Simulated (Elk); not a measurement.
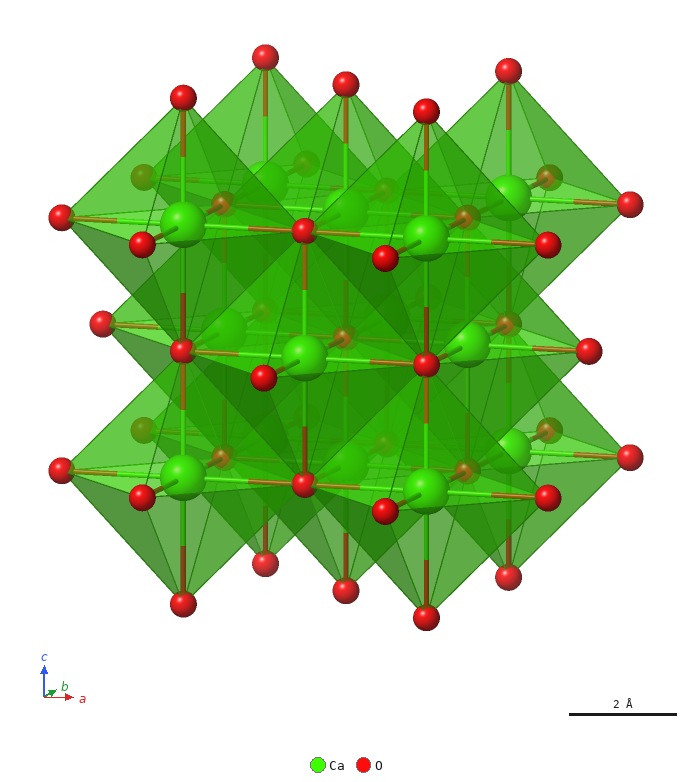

The input geometry (polyhedral view of the cell 4 times as large as that of the calculation, set on its symmetry axes, seen slightly off an axis; polyhedra are completed across the faces of the cell).

# Run report: CaO, single-point calculation

System: CaO (Fm-3m, 2 atoms in the cell).
Method: DFT, LDA (Perdew-Wang), all-electron APW+lo, Dirac cores, scalar-relativistic bands; ground state, no spin polarisation (Elk 11.2.3 (patched build)).

The structure derives from an entry of the Crystallography Open Database. It belongs to a series of runs on one base structure; here: gmaxvr = 10.0.

## The input (elk.in)
```
tasks
  0

xctype
  3

rgkmax
  7.5

gmaxvr
  10.0

lmaxapw
  9

lmaxo
  7

lmaxi
  2

nrmtscf
  1.5

lradstp
  4

nempty
  5

epspot
  1e-06

epsengy
  0.0001

maxscl
  150

swidth
  0.001

sppath
  './'

avec
  0.00000000000 4.54762591891 4.54762591891
  4.54762591891 0.00000000000 4.54762591891
  4.54762591891 4.54762591891 0.00000000000

atoms
  2
  'Ca.in'
  1
  0.000000000000 0.000000000000 0.000000000000   0.000 0.000 0.000
  'O.in'
  1
  0.500000000000 0.500000000000 0.500000000000   0.000 0.000 0.000

ngridk
  8 8 8
```

Command:
```bash
OMP_NUM_THREADS=1 elk
```

## Standard output
```
┌─────────────────────────────────┐
│ Elk code version 11.2.3 started │
└─────────────────────────────────┘

┌──────────────────┐
│ Current task : 0 │
└──────────────────┘

┌──────────────────┐
│ Elk code stopped │
└──────────────────┘
```

## INFO.OUT (set-up, first and last loops)
```
┌─────────────────────────┐
│ Elk code version 11.2.3 │
└─────────────────────────┘

All units are atomic (Hartree, Bohr, etc.)

┌─────────────────────────────────────────────────┐
│ Ground-state run starting from atomic densities │
└─────────────────────────────────────────────────┘

Lattice vectors :
   0.000000000       4.547625919       4.547625919
   4.547625919       0.000000000       4.547625919
   4.547625919       4.547625919       0.000000000

Reciprocal lattice vectors :
 -0.6908203774      0.6908203774      0.6908203774
  0.6908203774     -0.6908203774      0.6908203774
  0.6908203774      0.6908203774     -0.6908203774

Unit cell volume      :    188.0980074
Brillouin zone volume :    1.318728555

Muffin-tin inner radius fraction :   0.1000000000E-01

Nuclei treated as point charges

Species : 1 (Ca)
 parameters loaded from : Ca.in
 name : calcium
 nuclear charge    :   -20.00000000
 electronic charge :    20.00000000
 atomic mass :    73057.72475
 muffin-tin radius :    2.390000000
 number of radial points in muffin-tin :    749
 inner part over the whole radius :   0.9320076554E-02
 number on inner part of muffin-tin    :    529
 approximate nuclear radius :   0.6614485811E-04
 number of mesh points to nuclear radius :    255
 atomic positions (lattice), magnetic fields (Cartesian) :
  1 :   0.00000000  0.00000000  0.00000000    0.00000000  0.00000000  0.00000000

Species : 2 (O)
 parameters loaded from : O.in
 name : oxygen
 nuclear charge    :   -8.000000000
 electronic charge :    8.000000000
 atomic mass :    29165.12205
 muffin-tin radius :    1.790000000
 number of radial points in muffin-tin :    449
 inner part over the whole radius :   0.8788586156E-02
 number on inner part of muffin-tin    :    309
 approximate nuclear radius :   0.5115538663E-04
 number of mesh points to nuclear radius :    140
 atomic positions (lattice), magnetic fields (Cartesian) :
  1 :   0.50000000  0.50000000  0.50000000    0.00000000  0.00000000  0.00000000

Total number of atoms per unit cell :    2
Total muffin-tin volume :    81.20915641
 ratio of muffin-tin to unit cell volume :   0.4317385258

Spin treatment :
 spin-unpolarised

Number of Bravais lattice symmetries :   48
Number of crystal symmetries         :   48
Crystal has inversion symmetry
Real symmetric eigensolver will be used

k-point grid :      8     8     8
k-point offset :    0.000000000       0.000000000       0.000000000
k-point set is reduced with full crystal symmetry group
Total number of k-points :       29

Muffin-tin radius times maximum |G+k| :    7.500000000
 using average radius
Maximum |G+k| for APW functions       :    3.588516746
Maximum (1/2)|G+k|²                   :    6.438726220
Maximum |G| for potential and density :    10.00000000
Constant for pseudocharge density :    6
 order of it for each species :   13  13
 order of it for pair densities of each species (exact exchange by exxq0 0: 14) :   13   7
Radial integration step length :    4

G-vector grid sizes :     21    21    21
Number of G-vectors :     3143

Maximum angular momentum used for
 APW functions            :    9
 outer part of muffin-tin :    7
 inner part of muffin-tin :    2

Total nuclear charge    :   -28.00000000
Total core charge       :    12.00000000
Total valence charge    :    16.00000000
Total excess charge     :    0.000000000
Total electronic charge :    28.00000000

Effective Wigner radius, rₛ :    1.170520933

Number of empty states         :     10
Total number of valence states :     19
Total number of core states    :     12

Third-order local-orbitals added for an l without core states : T
Total number of local-orbitals :     26

Exchange-correlation functional :      3     0     0
 Perdew-Wang/Ceperley-Alder, Phys. Rev. B 45, 13244 (1992)
 gradient requirement :    0
 local density approximation (LDA)

Smearing type :    3
 Fermi-Dirac
Smearing width :   0.1000000000E-02
Effective electronic temperature (K) :    315.7750248

Mixing type :    3
 Broyden mixing, J. Phys. A: Math. Gen. 17, L317 (1984)

Kohn-Sham potential initialised from atomic data

┌──────────────────────────────┐
│ Self-consistent loop started │
└──────────────────────────────┘

┌─────────────────┐
│ Loop number : 1 │
└─────────────────┘

Energies :
 Fermi                       :    -0.39537855376802E-01
 sum of occupied eigenvalues :     -434.05928903703
 electron kinetic            :      759.46318297072
 core electron kinetic       :      695.98680959683
 Coulomb                     :     -1470.3487126003
 Coulomb potential           :     -1132.4809165583
 nuclear-nuclear             :     -136.11993463899
 electron-nuclear            :     -1540.0377435076
 Hartree                     :      205.80896554633
 Madelung                    :     -904.10825432112
 xc potential                :     -61.041555449446
 exchange                    :     -40.780669504837
 correlation                 :     -2.1868287939166
 electron entropic           :    -0.20820524680521E-11
 total energy                :     -753.85302792831

Charges :
 core                        :    12.00000000
 valence                     :    16.00000000
 interstitial                :    1.753793544
 muffin-tins (core leakage)
  species : 1 (Ca)
   atom 1                    :    18.07007186     ( -0.7255317769E-06)
  species : 2 (O)
   atom 1                    :    8.176134592     ( -0.9470961375E-06)
 total in muffin-tins        :    26.24620646
 total calculated charge     :    27.99947153
 total charge                :    28.00000000
 error                       :   0.5284741227E-03

[... loops left out ...]

┌──────────────────┐
│ Loop number : 16 │
└──────────────────┘

Energies :
 Fermi                       :     0.15739640409859
 sum of occupied eigenvalues :     -430.73424401658
 electron kinetic            :      758.13389970242
 core electron kinetic       :      696.07824209799
 Coulomb                     :     -1469.2014959561
 Coulomb potential           :     -1132.4610107843
 nuclear-nuclear             :     -136.11993463899
 electron-nuclear            :     -1537.7382560776
 Hartree                     :      204.65669476042
 Madelung                    :     -902.97099056397
 xc potential                :     -56.407132934651
 exchange                    :     -40.499885968985
 correlation                 :     -2.1743321783415
 electron entropic           :    -0.19829416344562E-11
 total energy                :     -753.74181440106

Charges :
 core                        :    12.00000000
 valence                     :    16.00000000
 interstitial                :    2.102883744
 muffin-tins (core leakage)
  species : 1 (Ca)
   atom 1                    :    18.27401632     ( -0.7258225008E-06)
  species : 2 (O)
   atom 1                    :    7.623099938     ( -0.9468385915E-06)
 total in muffin-tins        :    25.89711626
 total calculated charge     :    27.99955036
 total charge                :    28.00000000
 error                       :   0.4496364380E-03

┌──────────────────────────────┐
│ Self-consistent loop stopped │
└──────────────────────────────┘

Wrote STATE.OUT
```

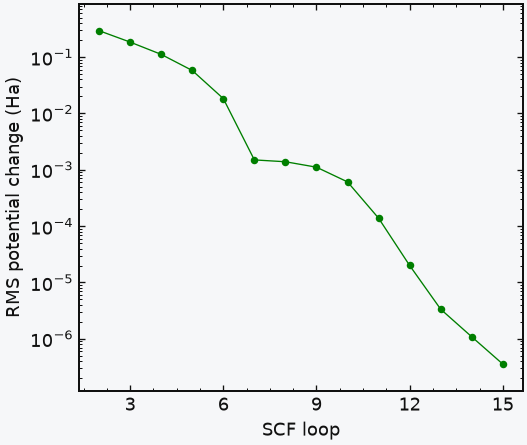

Convergence of the self-consistent field: RMS potential change against the SCF loop. The residual falls at every step.

## Results in brief

| quantity | value |
| --- | --- |
| outcome | converged |
| space group (tolerance 0.01 Å) | Fm-3m (225) |
| total energy | −753.741814 hartree |
| Fermi energy | 0.157396 hartree |
| gap on the k-point mesh | 3.49 eV |
| hardware | 1 thread of Arm Neoverse V1, 24 GiB of memory available, shared host |
| wall time | 7 s |
| peak memory | 0.05 GiB |

## Notes

Settings chosen away from the usual ones: gmaxvr = 10.0. These settings are looser than, or depart from, a standard set-up, so the numbers are not reference values for this system.
